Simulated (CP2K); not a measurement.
Input

```
&GLOBAL
  PROJECT in_scf
  RUN_TYPE ENERGY_FORCE
  PRINT_LEVEL LOW
&END GLOBAL
&FORCE_EVAL
  METHOD QS
  STRESS_TENSOR ANALYTICAL
  &DFT
    BASIS_SET_FILE_NAME BASIS_MOLOPT_UZH
    POTENTIAL_FILE_NAME POTENTIAL_UZH
    &MGRID
      CUTOFF 450
      REL_CUTOFF 60
      NGRIDS 5
    &END MGRID
    &QS
      METHOD GPW
      EPS_DEFAULT 1.0E-10
    &END QS
    &KPOINTS
      SCHEME MONKHORST-PACK 9 9 5
      GAMMA_CENTERED T
      SYMMETRY T
      SYMMETRY_BACKEND SPGLIB
    &END KPOINTS
    &SCF
      SCF_GUESS ATOMIC
      EPS_SCF 1.0E-6
      MAX_SCF 100
      ADDED_MOS 10
      CHOLESKY OFF
      EPS_EIGVAL 1.0E-7
      &DIAGONALIZATION ON
        ALGORITHM STANDARD
      &END DIAGONALIZATION
      &MIXING ON
        METHOD BROYDEN_MIXING
        ALPHA 0.4
        BETA 1.5
        NBUFFER 8
      &END MIXING
      &SMEAR ON
        METHOD FERMI_DIRAC
        ELECTRONIC_TEMPERATURE [K] 580.226
      &END SMEAR
    &END SCF
    &XC
      &XC_FUNCTIONAL PBE
      &END XC_FUNCTIONAL
    &END XC
    &PRINT
      &KPOINTS ON
      &END KPOINTS
      &MULLIKEN ON
      &END MULLIKEN
      &MO ON
        ENERGIES T
        OCCUPATION_NUMBERS T
        &EACH
          QS_SCF 0
        &END EACH
        ADD_LAST NUMERIC
      &END MO
      &LOWDIN ON
      &END LOWDIN
      &HIRSHFELD ON
        SHAPE_FUNCTION DENSITY
      &END HIRSHFELD
      &E_DENSITY_CUBE ON
        STRIDE 1
      &END E_DENSITY_CUBE
      &V_HARTREE_CUBE ON
        STRIDE 1
      &END V_HARTREE_CUBE
      &ELF_CUBE ON
        STRIDE 1
      &END ELF_CUBE
    &END PRINT
  &END DFT
  &SUBSYS
    &CELL
      A 3.3354847820 0.0000000000 0.0000000000
      B -1.6677423910 2.8886145552 0.0000000000
      C 0.0000000000 0.0000000000 5.5091429200
      PERIODIC XYZ
    &END CELL
    &COORD
      SCALED
      In  0.6700150000 0.3359070000 0.7490450000
      In  0.3203740000 0.6802210000 0.2562600000
    &END COORD
    &KIND In
      BASIS_SET TZVP-MOLOPT-PBE-GTH-q13
      POTENTIAL GTH-PBE-q13
    &END KIND
    &PRINT
      &ATOMIC_COORDINATES ON
      &END ATOMIC_COORDINATES
      &CELL ON
      &END CELL
    &END PRINT
  &END SUBSYS
  &PRINT
    &FORCES ON
    &END FORCES
    &STRESS_TENSOR ON
    &END STRESS_TENSOR
  &END PRINT
&END FORCE_EVAL
```

Run with:

```sh
OMP_NUM_THREADS=1 cp2k.psmp -i in_scf.inp -o in_scf.out
```

Below, planes, directions and counts refer to the standardised cell (a = 5.78 Å, b = 3.34 Å, c = 5.51 Å, α = 90.00°, β = 90.00°, γ = 90.00°).

Space group P-1; a structure from a database of computed crystals, not necessarily the ambient phase; changed on purpose from its base cell (atoms moved at random by about 0.05 A).

Method: Kohn-Sham DFT of a periodic cell, PBE, GTH-PBE with UZH-TZVP basis in CP2K 2026.2.

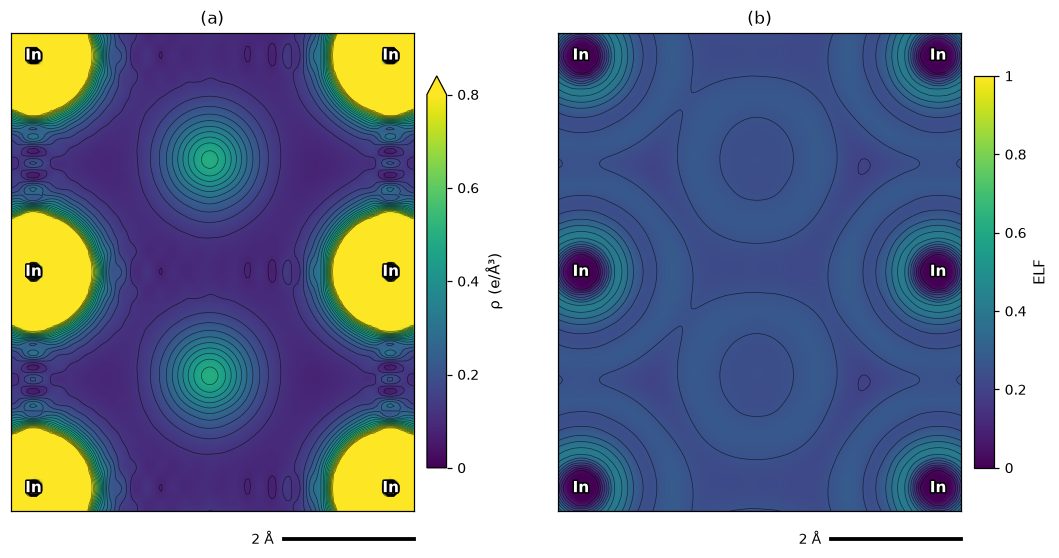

In. (a) valence electron density; (b) electron localisation function on the (11̄0) plane of the standardised cell.

The density is the valence pseudo-density of a pseudopotential calculation; it isn't the true density close to the nuclei.

Q: What do the fields say about this system?

A: The section cuts through In sites. Between the atoms the lowest density in this plane is 0.05 e/Å³.

The PBE single point behind this (2 atoms in its input) took 2.2 min (wall time) on one thread of Arm Neoverse V2. The host was shared, so the time is rough.
